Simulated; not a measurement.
# Angle-resolved view of bilayer T-MgI2, part 2 of 3

Wanted: the bands by layer, the work function or ionisation potential, and valence spectra of bilayer T-MgI2.

DFT, PBEsol, plane-wave PAW, default files, scalar-relativistic (the session's first sound run).

So far, gap on the k-mesh (eV): step 2 (the crystal that the slab is cut from) 3.44.

### Step 4. Bands by layer

The main run: bands along the zone's path, each state's share in the top and middle regions, the DOS and the planar potential.

File input.yaml:

```yaml
crystal:
  lattice:
    - [4.1400000002, 0.0, 0.0]
    - [-2.0700000001, 3.5853451718, 0.0]
    - [0.0, 0.0, 25.32]
  atoms:
    - { symbol: I, position: [0.3333333333, 0.6666666667, 0.6928535988] }
    - { symbol: Mg, position: [0.0, 0.0, 0.6277440155] }
    - { symbol: I, position: [0.6666666667, 0.3333333333, 0.5628321555] }
    - { symbol: I, position: [0.3333333333, 0.6666666667, 0.4371678445] }
    - { symbol: Mg, position: [0.0, 0.0, 0.3722559845] }
    - { symbol: I, position: [0.6666666667, 0.3333333333, 0.3071464012] }
kpoints:
  mp_grid: { grid: [6, 6, 1] }
scf:
  occupations: { method: fermi_dirac, width: 0.02 }
  n_extra_bands: 12
hamiltonian:
  xc: pbesol
  pseudopotentials: { kind: paw }
output:
  forces: true
  write_potential: true
  volumetric_format: []
  efg: { contact_densities: true }
  dos:
    projected: true
    de: 0.05
    e_range: [-30, 12]
    method: { smearing: { sigma: 0.12, scheme: gaussian } }
  eigenstates:
    kpoints:
      - [0.33333333, 0.33333333, 0.0]
      - [0.31666667, 0.31666667, 0.0]
      - [0.3, 0.3, 0.0]
      - [0.28333333, 0.28333333, 0.0]
      - [0.26666667, 0.26666667, 0.0]
      - [0.25, 0.25, 0.0]
      # [... 40 more points ...]
      - [0.36666667, 0.26666667, 0.0]
      - [0.35, 0.3, 0.0]
    e_range: [-8.0, 6.0]
    unfold:
      supercell_matrix: [[1, 0, 0], [0, 1, 0], [0, 0, 1]]
      layers:
        axis: 3
        edges: [0.149169, 0.404712, 0.404812, 0.595188, 0.595288, 0.850831]
```

Launch:

```bash
> dft run input.yaml --threads 4 --pin off --max-ram 10240MiB --backend cpu --events-out ev --progress --plain --runs-dir out
```

Numbers of over 12 decimals in the logs are rounded to 6 here.

What it wrote:

```text
[...]
Crystal: 6 atoms, lattice volume = 375.833 Å³
Basis set: ecut = 420 eV, 7225 PW (Γ), exchange–correlation on 60×60×360 points (8 copies of the dense FFT grid, shifted against one another)
Bands: 56, of which v1, the nominal top of the filled ones, is band 44 counted from 1 (43 counted from 0)
Symmetry: 12 space group operations
[...]
k-points: 7 of 36
[...]
SCF iter   1: F=—  HF=-33559.597219 eV  |F-HF|=—  |Δ(HF+E_count)|=         —  Δρ=1.61e-3  dr2=1.39e-2  ethr=1.77e-3  ⟨swp⟩=14.9  Hψ=2246  notcnv=0  defer=3
[...]
SCF iter   8: F=-33559.595013 eV  HF=-33559.595013 eV  |F-HF|=7.36e-9  |Δ(HF+E_count)|=   3.94e-8  Δρ=5.66e-7  dr2=2.12e-9  ethr=3.20e-11  ⟨swp⟩=11.1  Hψ=2446  notcnv=0
SCF 1 converged in 8 iterations: F = -33559.595013 eV  dr2 = 2.12e-9
[...]
SCF converged after 8 iterations
an eigenvalue changed by more than its tolerance at an iteration that met the thresholds in force, so the SCF went on 1 time: the last check found none over its tolerance
Free energy (F): -33559.595013 eV
[...]
Internal energy: -33559.595013 eV  (E = F + TS)
E sigma→0 (E₀):  -33559.595013 eV
Fermi energy:    1.480848 eV
[...]
--- Forces (eV/Å), atoms counted from 1 ---
  atom   1  I      0.00000000     0.00000000     0.08319974
  atom   2  Mg     0.00000000    -0.00000000     0.03772895
  atom   3  I      0.00000000    -0.00000000     0.04227496
  atom   4  I      0.00000000     0.00000000    -0.04227496
  atom   5  Mg    -0.00000000     0.00000000    -0.03772895
  atom   6  I     -0.00000000    -0.00000000    -0.08319974
  max |Σ_I F_I| component: 1.39e-17 eV/Å
[...]
atom   1  I  V_zz =    -5.830325   η = 0.0000   by run symmetry: allowed
            electrostatic potential = -8880.957109 V   contact ρ = 1601676.783187 e/Å³
  atom   2  Mg V_zz =    +0.023336   η = 0.0000   by run symmetry: allowed
            electrostatic potential = -1094.003792 V   contact ρ = 7762.446335 e/Å³
  atom   3  I  V_zz =    -6.135258   η = 0.0000   by run symmetry: allowed
            electrostatic potential = -8880.921011 V   contact ρ = 1601679.002524 e/Å³
  atom   4  I  V_zz =    -6.135258   η = 0.0000   by run symmetry: allowed
            electrostatic potential = -8880.921011 V   contact ρ = 1601679.002524 e/Å³
  atom   5  Mg V_zz =    +0.023336   η = 0.0000   by run symmetry: allowed
            electrostatic potential = -1094.003792 V   contact ρ = 7762.446335 e/Å³
  atom   6  I  V_zz =    -5.830325   η = 0.0000   by run symmetry: allowed
            electrostatic potential = -8880.957109 V   contact ρ = 1601676.783187 e/Å³
--- Band table (eV; the first three rows and the last of 7) ---
  k-point 0: bands = [... 40 lower, -0.4055, -0.4055, -0.3240, -0.3240, 3.6076, 4.1518, 4.4160, 4.5016, ... 8 higher]
  k-point 1: bands = [... 40 lower, -0.9194, -0.5182, -0.3803, -0.3733, 4.3425, 4.5007, 5.0873, 5.2609, ... 8 higher]
  k-point 2: bands = [... 40 lower, -0.9697, -0.7926, -0.6955, -0.5984, 3.6079, 3.8477, 4.8785, 5.2485, ... 8 higher]
  k-point 6: bands = [... 40 lower, -1.3819, -1.3819, -0.8420, -0.8420, 3.8073, 4.4855, 5.8102, 5.8102, ... 8 higher]
```

Elapsed: 8.9 s, on 4 threads of Intel Xeon Platinum 8488C (Sapphire Rapids), shared host; peak memory 1.1 GiB; 33 s of CPU time.

This step gave:

```yaml
free_energy: -33559.5950 eV
```

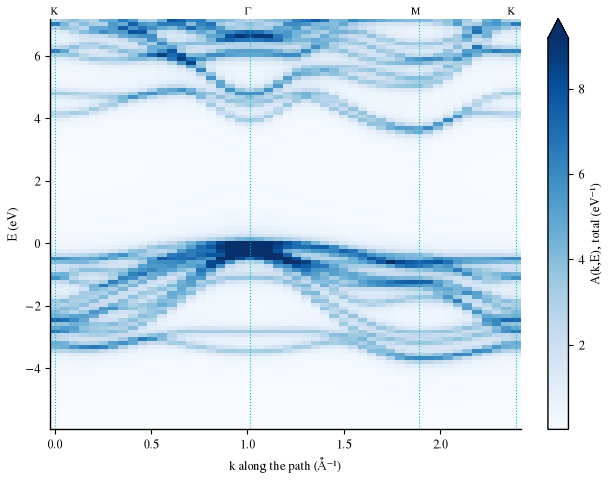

A(k,E), total over k along the path and E. Zero: valence-band maximum.

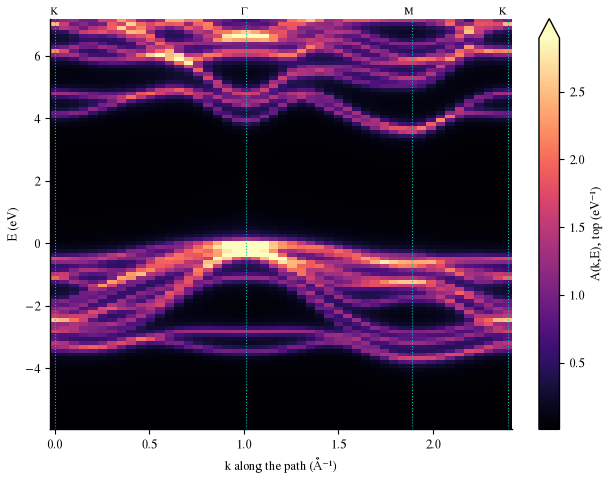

A(k,E), top over k along the path and E. Zero: valence-band maximum.

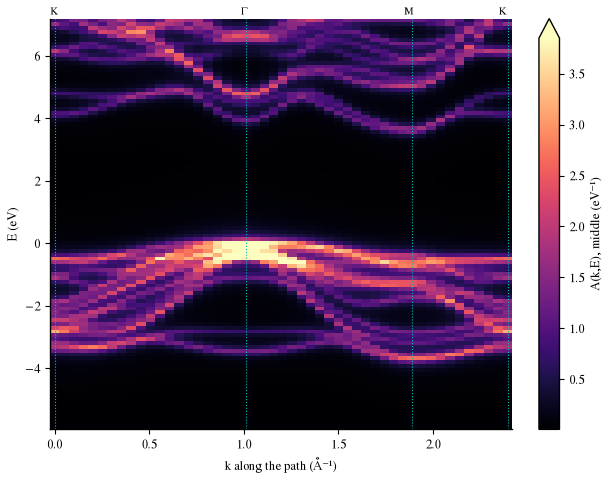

A(k,E), middle over k along the path and E. Zero: valence-band maximum.

Peaks of A(k,E) at the labelled points: for each region the eleven nearest the zero at most, each over 6 % of that point's highest, and the highest may be left out; weight and spread sum the levels within three half widths or 0.3 eV, so near peaks share levels. Peaks of the spectral function, the first 40 of 97 rows:

```
point  weight on  E (eV)  A (1/eV)  weight near the peak  rms spread of levels (eV)
    K      total   -3.34     4.383                     2                      0.085
    K      total    -3.2     4.586                     2                      0.085
    K      total   -2.78     7.217                     2                          0
    K      total   -2.44     7.442                     3                      0.131
    K      total   -2.16      4.58                     4                      0.228
    K      total    -1.9     3.989                     2                      0.136
    K      total   -1.06     6.719                     2                          0
    K      total   -0.52     6.642                     2                          0
    K      total    4.12     3.273                     1                          0
    K      total     4.8     3.307                     1                          0
    K      total    6.12     6.438                     2                          0
    K        top   -3.34     1.236                 0.603                      0.084
    K        top    -3.2     1.454                 0.603                      0.084
    K        top   -2.78     1.821                 0.478                          0
    K        top   -2.44     2.651                 1.052                      0.127
    K        top   -2.16     1.441                 1.308                      0.218
    K        top    -1.9     1.077                 0.568                      0.136
    K        top   -1.06     2.309                 0.694                          0
    K        top   -0.52     1.862                 0.556                          0
    K        top    4.12     1.087                 0.331                          0
    K        top     4.8     1.263                 0.384                          0
    K        top    6.12     2.233                 0.694                          0
    K     middle   -3.34     1.908                 0.792                      0.083
    K     middle    -3.2     1.675                 0.792                      0.083
    K     middle    -2.8     3.574                 1.042                          0
    K     middle   -2.44     2.138                 0.894                      0.137
    K     middle   -2.16     1.696                 1.383                      0.235
    K     middle   -1.88     1.834                 0.863                      0.135
    K     middle   -1.06     2.097                 0.611                          0
    K     middle   -0.52     2.915                 0.887                          0
    K     middle    4.12     1.098                 0.338                          0
    K     middle     4.8     0.779                 0.232                          0
    K     middle    6.12     1.965                 0.611                          0
    Γ      total   -3.46     3.292                     1                          0
    Γ      total   -2.82     3.295                     1                          0
    Γ      total   -1.08     3.598                     1                          0
    Γ      total   -0.32     11.52                     7                      0.143
    Γ      total   -0.08     14.86                     7                       0.12
    Γ      total    3.92      3.41                     1                          0
    Γ      total    4.48     4.006                     2                      0.132
```

The DOS has structure finer than the step of the table below, so its rows give means over 1 eV, whole bins alone (the curve runs from -13.9 to 6.88 eV). Peaks (eV: height): total -11.2: 16.2, -3.0: 7.36, -0.5: 13.7, 6.1: 9.85; I 5p -2.9: 6.24, -1.9: 6.70, -0.5: 13.5; I 5s -11.2: 16.0; Mg 3s -11.6: 0.412, -3.4: 1.62, 4.3: 2.27, 4.8: 2.47; Mg 3p* 6.1: 9.52.

* holds the states left over by the projection beside any projected weight of its own. Table of DOS by E, zero at the valence-band maximum; means over each step; values in states/eV/cell:

```
E (eV)   total     I 5p     I 5s    Mg 3s   Mg 3p*
   -13       0        0        0        0        0
   -12    2.08   0.0242     1.83    0.226  0.00166
   -11    5.92   0.0374     5.79   0.0738  0.00985
   -10       0        0        0        0        0
    -9       0        0        0        0        0
    -8       0        0        0        0        0
    -7       0        0        0        0        0
    -6       0        0        0        0        0
    -5       0        0        0        0        0
    -4   0.706    0.530   0.0109    0.160  0.00426
    -3    5.70     4.75    0.154    0.709   0.0814
    -2    4.70     4.48   0.0206   0.0613    0.135
    -1    8.83     8.58   0.0202   0.0374    0.186
     0    4.07     4.02  0.00387  0.00352   0.0487
     1       0        0        0        0        0
     2       0        0        0        0        0
     3  0.0367  0.00756   4.6e-4   0.0212  0.00751
     4    2.38    0.535   0.0412     1.21    0.591
     5    2.78    0.399   0.0753    0.814     1.49
     6    6.44    0.172   0.0176    0.197     6.05
```

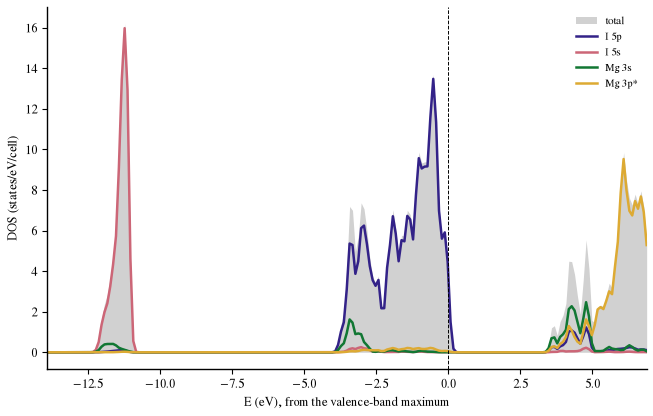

DOS against E.

This run's widths, added to any smearing of the DOS itself: Gaussian 0.45 eV, Lorentzian 0.1 eV plus 0.08 an eV of depth. Intensity against binding energy, zero at the valence-band maximum; values in % of the maximum within 13 eV:

```
binding energy (eV)  21.2 eV  100 eV  150 eV  1486.7 eV  8047.8 eV
                  0     40.3    17.1    25.3       40.5       37.8
                  2     48.2    23.0    32.5       48.7       45.5
                  4     8.01    6.92    8.12       9.00       8.68
                  6    0.630    1.51    1.62       1.29       1.73
                  8    0.248    2.98    3.02       1.87       3.06
                 10    0.135    17.1    17.1       9.84       17.1
                 12        -    53.7    53.7       30.7       53.5
```

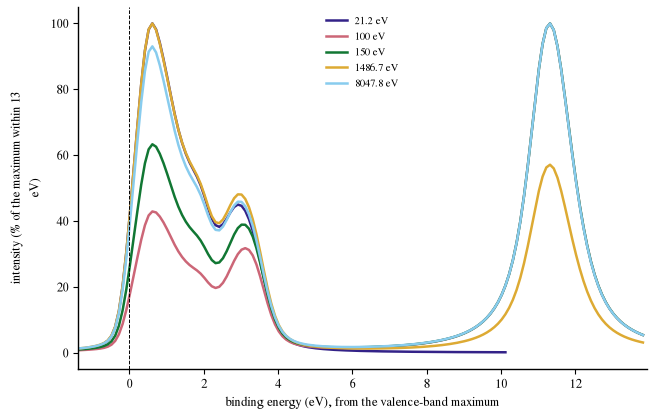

Intensity against binding energy.

Maxima picked by a test of local sharpness, so broad peaks and shoulders can be missing; peaks within 0.45 eV of a curve's cut are left out. Valence peaks, by row:

```
photon energy (eV)  binding energy (eV)  height (% of the maximum within 13 eV)  main shell  its share (%)
              21.2                2.945                                   45.01        I 5p          99.18
              21.2               0.5952                                     100        I 5p          99.97
               100                 11.3                                     100        I 5s          97.99
               100                3.095                                   31.74        I 5p          54.42
               100               0.6452                                   42.96        I 5p          94.38
               150                 11.3                                     100        I 5s          98.21
               150                3.045                                   38.99        I 5p          68.68
               150               0.6452                                   63.31        I 5p          96.87
              1487                 11.3                                   57.09        I 5s          98.72
              1487                2.945                                    48.2        I 5p          92.45
              1487               0.5952                                     100        I 5p          99.51
              8048                 11.3                                     100        I 5s          99.46
              8048                2.945                                   45.98        I 5p             90
              8048               0.5952                                   93.05        I 5p          99.24
```

The planar mean, electrostatic potential oscillates, so the rows of the table below give means over windows of 1 Å about each position, cut where the curve ends. Its maxima inside the range that stand out by 2 % of the span (Å: eV): 8.7: -0.851, 10.1: -0.918, 12.7: 5.49, 15.2: -0.918, 16.6: -0.851. Its minima: 8.3: -1.54, 9.4: -4.59, 10.6: -1.59, 14.8: -1.59, 15.9: -4.59, 17.0: -1.54.

From the valence-band maximum. Planar mean, electrostatic potential against z; means over each step:

```
z (Å)  planar mean, electrostatic potential (eV)
    0                                       6.41
    1                                       6.41
    2                                       6.41
    3                                       6.41
    4                                       6.40
    5                                       6.39
    6                                       6.01
    7                                       1.95
    8                                     -0.731
    9                                      -2.43
   10                                      -2.04
   11                                     -0.579
   12                                       2.70
   13                                       4.33
   14                                    -0.0594
   15                                      -1.34
   16                                      -3.20
   17                                      -1.05
   18                                      0.550
   19                                       5.36
   20                                       6.35
   21                                       6.40
   22                                       6.41
   23                                       6.41
   24                                       6.41
   25                                       6.41
```

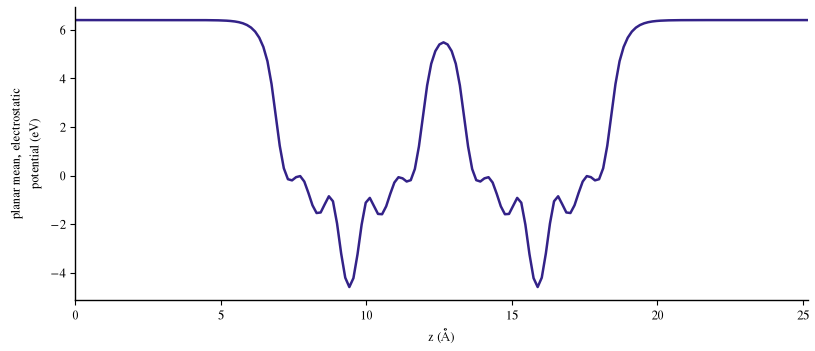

Planar mean, electrostatic potential against z.

The intensity, Mg L2,3 has structure finer than the step of the table below, so its rows give means over 1 eV, whole bins alone (the curve runs from -13.9 to 1.38 eV). Peaks (eV: height): -11.7: 21.4, -3.3: 99.5.

Shapes are the site's partial DOS without matrix elements, which overweights lines from ligand s bands. Intensity, Mg L2,3 against emission energy less the core level's binding energy, zero at the valence-band maximum; means over each step:

```
emission energy less the core level's binding energy (eV)  intensity, Mg L2,3 (% of the unpolarised maximum)
                                                      -13                                               5.28
                                                      -12                                               17.8
                                                      -11                                               13.0
                                                      -10                                               3.19
                                                       -9                                               1.22
                                                       -8                                              0.798
                                                       -7                                              0.765
                                                       -6                                               1.09
                                                       -5                                               3.17
                                                       -4                                               39.7
                                                       -3                                               76.8
                                                       -2                                               16.8
                                                       -1                                               7.04
                                                        0                                               1.84
```

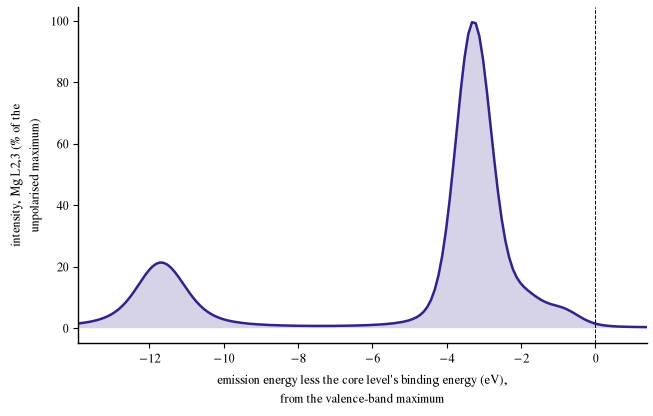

Intensity, Mg L2,3, plotted against emission energy less the core level's binding energy.

Window up to 6.9 eV. Shell moments, by row:

```
element  shell  occupied states an atom  centre of occupied part (eV)  rms width of occupied part (eV)  centre up to the window's top (eV)  rms width up to the window's top (eV)
      I     5s                    1.959                        -11.13                            1.416                              -10.85                                  2.507
      I     5p                    5.606                        -1.548                            1.165                              -1.232                                  1.797
     Mg     3s                   0.6359                        -5.119                            3.686                               1.108                                  5.169
     Mg    3p*                   0.2332                        -1.807                            1.746                               5.731                                  1.707
```

Broadened DOS, unweighted empty DOS against E, zero at the valence-band maximum; read off at these points:

```
E (eV)  broadened DOS, unweighted empty DOS (states/eV/cell)
  2.50                                                     0
  3.00                                                0.0152
  3.50                                                 0.625
  4.00                                                  2.35
  4.33                                                  3.42
  4.50                                                  3.40
  5.00                                                  2.74
  5.50                                                  3.12
  6.00                                                  7.09
```

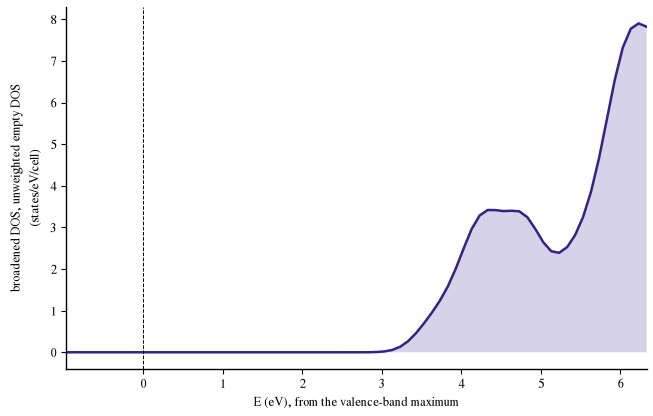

Broadened DOS, unweighted empty DOS, plotted against E.

Recipe: projected DOS times atomic cross section and asymmetry factor (linear light, 0° from the polarisation), occupied states only, Fermi edge at 20 K, a Lorentzian width of 0.1 eV growing by 0.08 eV per eV of binding energy, and a resolution of 0.45 eV. Each atom is damped by exp[−depth/(λ cos θ)], θ = 30° from the normal, λ from the universal curve. Curves are cut 10 eV under the photon energy, above any shell that the free atom's threshold puts out of reach, or at the lower edge of the window: 10.2 eV at 21.2 eV, 13.9 eV at 100 eV, 13.9 eV at 150 eV, 13.9 eV at 1486.7 eV and 13.9 eV at 8047.8 eV. A star in tables and legends marks shells that hold the states left over by the projection (1.5 % of the filled ones), a stand-in for orbitals that the files don't project on. Matrix elements of the solid and inelastic losses aren't modelled, nor non-dipole terms, which matter above 3 keV.

How the area divides among the shells (%):

```
shell  21.2 eV  100 eV  150 eV  1486.7 eV  8047.8 eV
 I 5s      0.0    62.4    54.6       32.2       47.6
 I 5p     99.7    30.4    40.2       66.8       51.9
Mg 3s      0.3     6.2     4.5        1.0        0.4
```

(Part 2 of 3 ends here.)

[Logs are printed without paths, hosts, clocks, repeated set-up lines and the standing remarks that a program may print on its own settings, such as how far it seeks lower states.]

[Hosts, paths, dates, database ids (printed as entryN), source tags and the programs' standing remarks are cut or masked in the printed files.]

[Maps of the electrostatic potential energy from the program leave out the sawtooth potential of an applied field or a dipole correction, so their vacuum need not be flat; work functions include it.]
